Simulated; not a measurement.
# Relaxation around Cd on the Ra site in RaF₂

Cd on the Ra site in RaF₂, a crystal with space group Fm3̄m: neutral, in a supercell of 48 atoms. The atoms were relaxed with PBEsol.

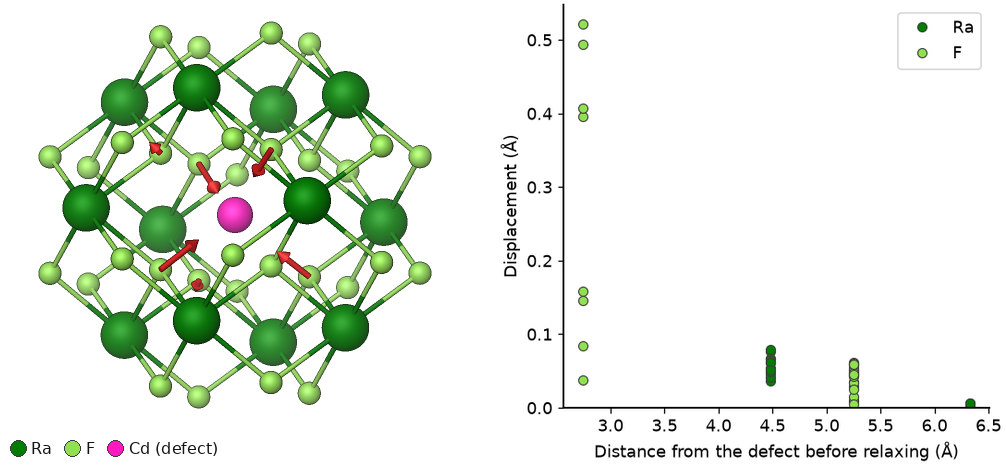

Left: the surroundings of the defect before relaxing, with arrows 3 times as long as the displacements. Right: how far each other atom moves.

The nearest neighbours of the Cd atom are eight F. Some of them move toward it and others away: F from 2.74 Å to 2.28–2.96 Å. Cd itself leaves the site's centre by 0.10 Å. The largest displacement of another atom is 0.52 Å; beyond 5.5 Å, half the shortest distance between a defect and its periodic image, no atom moves by more than 0.01 Å.

Run time: 2.4 min on 4 threads of Arm Neoverse V2, shared host (relaxation of atoms, PBEsol, Ra15CdF32, 48 atoms, k-mesh 1×1×1, cutoff 420 eV).
